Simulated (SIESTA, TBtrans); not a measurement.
# point contact of two Ag(111) tips, apexes (Ag and Ag) 2.93 Å apart as built, 3 x 3 cell (relaxed at zero bias, lead layers held): electron transport, part 3 of 3

The experiment to be met: in break junctions of the monovalent metals, Ag among them, the last plateau before tunnelling lies close to 1 G0 and is taken as a one-atom contact (Quantum properties of atomic-sized conductors (review, 2002), arXiv cond-mat/0208239). Which level of theory is enough for the transmission of point contact of two Ag(111) tips, apexes (Ag and Ag) 2.93 Å apart as built, 3 x 3 cell (relaxed at zero bias, lead layers held)? The current runs along the third cell vector; the first and last atoms are layers of the leads.

SIESTA 5.4.2 and TBtrans 5.4.2; PBE, numerical atomic orbitals (SZP), PseudoDojo norm-conserving files converted to PSML; other levels are named step by step (the session's first sound run).

So far, transmission at the Fermi level: step 5 (T(E) at 0 V, case PBE, SZP, periodic) 0.860; step 7 (case basis SZ) 0.782. Also open channels of the lead: step 5 7.69.

## 8. Self-consistent junction, 0 V, case functional LDA

This step: LDA, numerical atomic orbitals (SZP), PseudoDojo norm-conserving files converted to PSML; periodic run of the junction (SIESTA 5.4.2).

Changed here: functional LDA. The functional moves the levels of the channel against the Fermi level. The electrode was run again at this level first.

DEV.fdf

```
SystemLabel DEV
NumberOfAtoms 71
NumberOfSpecies 1
%block ChemicalSpeciesLabel
  1 47 Ag
%endblock ChemicalSpeciesLabel
LatticeConstant 1.0 Ang
%block LatticeVectors
  8.803479 0.000000 0.000000
  4.401740 7.624037 0.000000
  0.000000 0.000000 26.650436
%endblock LatticeVectors
AtomicCoordinatesFormat Ang
%block AtomicCoordinatesAndAtomicSpecies
  0.000000 0.000000 1.198002 1
  1.467247 2.541346 1.198002 1
  2.934493 5.082691 1.198002 1
  2.934493 0.000000 1.198002 1
  4.401740 2.541346 1.198002 1
  5.868986 5.082691 1.198002 1
  5.868986 0.000000 1.198002 1
  7.336233 2.541346 1.198002 1
  8.803479 5.082691 1.198002 1
  1.467247 0.847115 3.594005 1
  2.934493 3.388461 3.594005 1
  4.401740 5.929806 3.594005 1
  4.401740 0.847115 3.594005 1
  5.868986 3.388461 3.594005 1
  7.336233 5.929806 3.594005 1
  7.336233 0.847115 3.594005 1
  8.803479 3.388461 3.594005 1
  10.270726 5.929806 3.594005 1
  2.934493 1.694230 5.990009 1
  4.401740 4.235576 5.990009 1
  5.868986 6.776922 5.990009 1
  5.868986 1.694230 5.990009 1
  7.336233 4.235576 5.990009 1
  8.803479 6.776922 5.990009 1
  8.803479 1.694230 5.990009 1
  10.270726 4.235576 5.990009 1
  11.737973 6.776922 5.990009 1
  4.478704 2.585781 8.213540 1
  7.259247 2.585716 8.213427 1
  5.868920 4.993834 8.213426 1
  5.868923 3.388425 10.521190 1
  5.868898 3.388408 13.724060 1
  4.481887 2.587618 16.038935 1
  7.255977 2.587527 16.038992 1
  5.868865 4.990085 16.038987 1
  2.934493 1.694230 18.264423 1
  4.401740 4.235576 18.264423 1
  5.868986 6.776922 18.264423 1
  5.868986 1.694230 18.264423 1
  7.336233 4.235576 18.264423 1
  8.803479 6.776922 18.264423 1
  8.803479 1.694230 18.264423 1
  10.270726 4.235576 18.264423 1
  11.737973 6.776922 18.264423 1
  0.000000 0.000000 20.660427 1
  1.467247 2.541346 20.660427 1
  2.934493 5.082691 20.660427 1
  2.934493 0.000000 20.660427 1
  4.401740 2.541346 20.660427 1
  5.868986 5.082691 20.660427 1
  5.868986 0.000000 20.660427 1
  7.336233 2.541346 20.660427 1
  8.803479 5.082691 20.660427 1
  1.467247 0.847115 23.056430 1
  2.934493 3.388461 23.056430 1
  4.401740 5.929806 23.056430 1
  4.401740 0.847115 23.056430 1
  5.868986 3.388461 23.056430 1
  7.336233 5.929806 23.056430 1
  7.336233 0.847115 23.056430 1
  8.803479 3.388461 23.056430 1
  10.270726 5.929806 23.056430 1
  2.934493 1.694230 25.452434 1
  4.401740 4.235576 25.452434 1
  5.868986 6.776922 25.452434 1
  5.868986 1.694230 25.452434 1
  7.336233 4.235576 25.452434 1
  8.803479 6.776922 25.452434 1
  8.803479 1.694230 25.452434 1
  10.270726 4.235576 25.452434 1
  11.737973 6.776922 25.452434 1
%endblock AtomicCoordinatesAndAtomicSpecies
XC.Functional LDA
XC.Authors PW92
PAO.BasisSize SZP
PAO.EnergyShift 0.01 Ry
PAO.SplitNorm 0.15
Mesh.Cutoff 250 Ry
ElectronicTemperature 300 K
Spin non-polarized
MaxSCFIterations 200
SCF.MustConverge true
SCF.DM.Tolerance 0.0001
SCF.H.Tolerance 0.001 eV
SCF.Mixer.Method Pulay
SCF.Mixer.Weight 0.05
SCF.Mixer.History 10
WriteMullikenPop 1
%block kgrid.MonkhorstPack
  3 0 0 0.0
  0 3 0 0.0
  0 0 1 0.0
%endblock kgrid.MonkhorstPack
%block TS.Elecs
  Left
  Right
%endblock TS.Elecs
%block TS.Elec.Left
  HS ELEC.TSHS
  chemical-potential Left
  semi-inf-direction -A3
  electrode-position 1
  bulk false
  Eta 0.0001 eV
  Out-of-core true
  tbt.Out-of-core false
%endblock TS.Elec.Left
%block TS.Elec.Right
  HS ELEC.TSHS
  chemical-potential Right
  semi-inf-direction +A3
  electrode-position end -1
  bulk false
  Eta 0.0001 eV
  Out-of-core true
  tbt.Out-of-core false
%endblock TS.Elec.Right
%block TS.ChemPots
  Left
  Right
%endblock TS.ChemPots
%block TS.ChemPot.Left
  mu V/2
  contour.eq
    begin
      C-Left
      T-Left
    end
%endblock TS.ChemPot.Left
%block TS.Contour.C-Left
  part circle
  from -110.0 eV + V/2 to -10 kT + V/2
  points 40
  method g-legendre
%endblock TS.Contour.C-Left
%block TS.Contour.T-Left
  part tail
  from prev to inf
  points 10
  method g-fermi
%endblock TS.Contour.T-Left
%block TS.ChemPot.Right
  mu -V/2
  contour.eq
    begin
      C-Right
      T-Right
    end
%endblock TS.ChemPot.Right
%block TS.Contour.C-Right
  part circle
  from -110.0 eV - V/2 to -10 kT - V/2
  points 40
  method g-legendre
%endblock TS.Contour.C-Right
%block TS.Contour.T-Right
  part tail
  from prev to inf
  points 10
  method g-fermi
%endblock TS.Contour.T-Right
TS.Elecs.Neglect.Principal true
TS.Contours.Eq.Pole 2.5 eV
%block TS.Contours.nEq
  neq
%endblock TS.Contours.nEq
%block TS.Contour.nEq.neq
  part line
  from -|V|/2 - 5 kT to |V|/2 + 5 kT
  delta 0.02 eV
  method mid-rule
%endblock TS.Contour.nEq.neq
SaveElectrostaticPotential true
DM.UseSaveDM true
SolutionMethod diagon
TS.HS.Save true
```

Launch:

```
OMP_NUM_THREADS=1 mpirun -n 8 siesta DEV.fdf > lda.scf0.out
```

Log:

```text
[...]
initatomlists: Number of atoms, orbitals, and projectors:     71   923  1278
siesta: k-grid: Number of k-points = 5
Attempting to read DM from file... Failed...
InitMesh: MESH = 80 x 80 x 256 = 1638400
[...]
iscf     Eharris(eV)        E_KS(eV)     FreeEng(eV)     dDmax    Ef(eV) dHmax(eV)
[...]
scf:   18  -299310.899456  -299310.899504  -299310.937160  0.000264 -2.959035  0.002990
   scf:   19  -299310.899477  -299310.899491  -299310.937164  0.000061 -2.959162  0.002735
   scf:   20  -299310.899469  -299310.899480  -299310.937166  0.000042 -2.959315  0.002129
   scf:   21  -299310.899454  -299310.899467  -299310.937167  0.000031 -2.959464  0.000861
[...]
SCF Convergence by DM+H criterion
max |DM_out - DM_in|         :     0.0000311387
max |H_out - H_in|      (eV) :     0.0008613521
SCF cycle converged after 21 iterations
siesta:         Total = -299310.899467
siesta:         Fermi =      -2.959464
dhscf: Vacuum level (max, mean) =    1.198214    0.970694 eV
Job completed
```

Elapsed: 96 s, on 8 MPI ranks of Arm Neoverse V1, shared host; peak memory 1.9 GiB.

The largest force on an atom between the electrode layers is 0.87 eV/Å; atoms there that the relaxation held count too.

## 9. Transmission at zero bias, case functional LDA

This step: LDA, numerical atomic orbitals (SZP), PseudoDojo norm-conserving files converted to PSML; Hamiltonian of the periodic cell between leads' self-energies (TBtrans 5.4.2).

TBT.fdf

```
TS.Voltage 0 eV
TBT.HS DEV.TSHS
%block TBT.k
  4 0 0 0.0
  0 4 0 0.0
  0 0 1 0.0
%endblock TBT.k
%block TBT.Contour.line
  from -0.62 eV to 0.62 eV
  delta 0.04 eV
  method mid-rule
%endblock TBT.Contour.line
TBT.T.Bulk true
TBT.DOS.Gf true
TBT.T.Eig 5
TBT.Elecs.Eta 0.0001 eV
%include DEV.fdf
```

Launch:

```
OMP_NUM_THREADS=1 mpirun -n 8 tbtrans TBT.fdf > lda.tbt0.out
```

Log:

```text
[set-up: chosen lines alone; mixer, timer, moment and ruler lines and repeats of a warning are left out throughout]
                           *  WELCOME TO TBtrans  *
reinit: Reading from file TBT.fdf
reinit: System Label: DEV
tbt: Number of transport k-points = 10
tbt: Electronic temperature (reference)             =  300.0000 K
tbt: No applied bias
tbt:           >> Electrodes <<
tbt: >> Left
tbt:   Chemical shift                               =    0.000000 eV
tbt:   Electronic temperature                       =  300.000000 K
[...]
tbt:   Electronic temperature                       =  300.000000 K
tbt:   Electrode self-energy imaginary Eta          =  0.1000E-03 eV
ts:              >> TBtrans contour <<
 Left principal cell is perfect!
 Right principal cell is perfect!
Region (17): [A]-device
  [ 28 -- 44 ]
  [ 1 -- 27 ]
  [ 28 -- 31 ]
  [ 45 -- 71 ]
  [ 32 -- 44 ]
Region (2): [TRI] device region
tbt: [memory] sum of electrode and sparse: 29.218 MB
tbt: Estimated file size of DEV.TBT.nc: 1.111 MB
[...]
Currents (ensure entire Fermi function window):
Left -> Right, V [V] / I [A]:  0.00000     V /  0.00000     A
Left -> Right, V [V] / P [W]:  0.00000     V /  0.00000     W
```

Elapsed: 3.4 min, on 8 MPI ranks; peak memory 0.79 GiB.

One spin. The transmission by energy, zero at the Fermi level:

| energy (eV) | transmission |
| --- | --- |
| -0.600 | 0.590 |
| -0.480 | 0.668 |
| -0.320 | 0.745 |
| -0.200 | 0.772 |
| -0.080 | 0.846 |
| 0.000 | 0.855 |
| 0.080 | 0.877 |
| 0.120 | 0.878 |
| 0.200 | 0.801 |
| 0.240 | 0.887 |
| 0.320 | 0.681 |
| 0.480 | 0.660 |
| 0.600 | 0.686 |

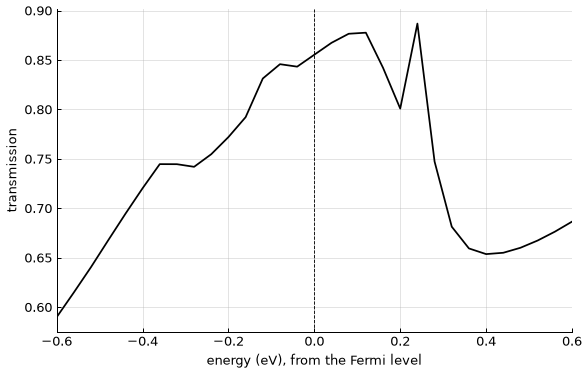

Transmission against energy.

The conductance is 0.856 G0, 0.67 % under that of the case PBE, SZP, periodic. At the Fermi level one eigenchannel carries it, with T = 0.85 (means over the transverse mesh).

## 10. Levels compared

This step: transmission of one junction over levels of basis, functional and code, with cost (SIESTA post-processed).

The levels are set side by side. They share one geometry, unless a row names other leads, so they differ by the settings that each row names.

Times from shared hosts. Ladder, by row:

| level | program | T at E_F, sum over listed spins | conductance (G0) | r.m.s. of T(E) from the first row | core-minutes, all zero-bias steps |
| --- | --- | --- | --- | --- | --- |
| PBE, SZP, periodic | TBtrans | 0.8598 | 0.8615 | 0 | 45.43 |
| basis SZ | TBtrans | 0.7821 | 0.782 | 0.08764 | 20.57 |
| functional LDA | TBtrans | 0.8554 | 0.8557 | 0.01017 | 44.55 |

1e-10 stands for smaller values and for energies where a level's lead has no channel. Transmission against energy, zero at the Fermi level:

| energy (eV) | PBE, SZP, periodic | basis SZ | functional LDA |
| --- | --- | --- | --- |
| -0.600 | 0.603 | 0.731 | 0.590 |
| -0.480 | 0.680 | 0.748 | 0.668 |
| -0.320 | 0.763 | 0.763 | 0.745 |
| -0.200 | 0.779 | 0.771 | 0.772 |
| -0.080 | 0.872 | 0.778 | 0.846 |
| 0.000 | 0.860 | 0.782 | 0.855 |
| 0.080 | 0.878 | 0.786 | 0.877 |
| 0.200 | 0.792 | 0.791 | 0.801 |
| 0.240 | 0.895 | 0.792 | 0.887 |
| 0.320 | 0.692 | 0.796 | 0.681 |
| 0.480 | 0.665 | 0.803 | 0.660 |
| 0.600 | 0.689 | 0.809 | 0.686 |

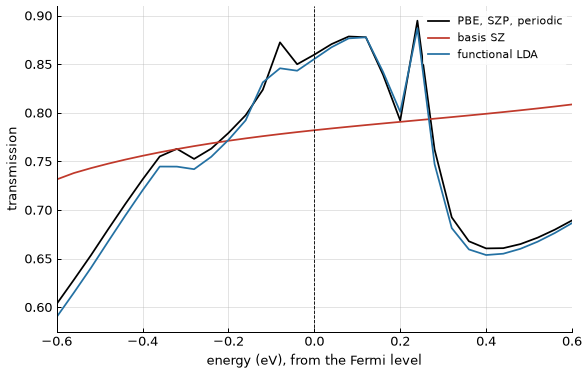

Transmission against energy.

## 11. What came out

| Item | Value |
| --- | --- |
| conductance, PBE, SZP, periodic | 0.862 G₀ |
| conductance, basis SZ | 0.782 G₀ |
| conductance, functional LDA | 0.856 G₀ |
| largest force component left on a free atom in the relaxation shown, at its settings | 0.0319 eV/Å |

**Reading.** The conductance is 0.862 G0 by PBE, SZP, periodic and spans 0.782 (basis SZ) to 0.862 G0 (PBE, SZP, periodic) over the 3 levels of the ladder counted here; side tests aren't counted. So the choice hardly matters here. Against the experiment, the case PBE, SZP, periodic gives 0.862 G0, which is lower; 0 of the 3 cases fall between 0.9 and 1.05 G0. A histogram averages over many geometries, of which this is one. Among rungs that give a conductance the cost spans 21 to 45 core-minutes on shared hosts, where costs within about 30 % count as alike and the number of cycles enters too; among the ladder's rungs the cheapest within 10 % of the conductance by PBE, SZP, periodic is basis SZ, a match at the Fermi level that need not hold over the whole curve. The lower face lies in the electrode layer itself, so the junction's own Hamiltonian is kept there and the leads enter by their self-energies alone. The transverse mesh and the energy step were not refined, so the conductance is not shown to be converged. After the relaxation the apexes stand 3.20 Å apart. Of the session's 11 records, 2 are not shown: repeated electrode runs and relaxations, cycles of the same form as earlier ones, some side tests of settings, or summaries that rest on unsound runs.

[Logs are printed without paths, hosts, clocks, repeated set-up lines and the standing remarks that a program may print on its own settings, such as how far it seeks lower states.]

[Hosts, paths, dates, database ids (printed as entryN), source tags and the programs' standing remarks are cut or masked in the printed files.]

[The hand estimate by Mott's formula is printed only where it lies within 25 % of the full integral.]
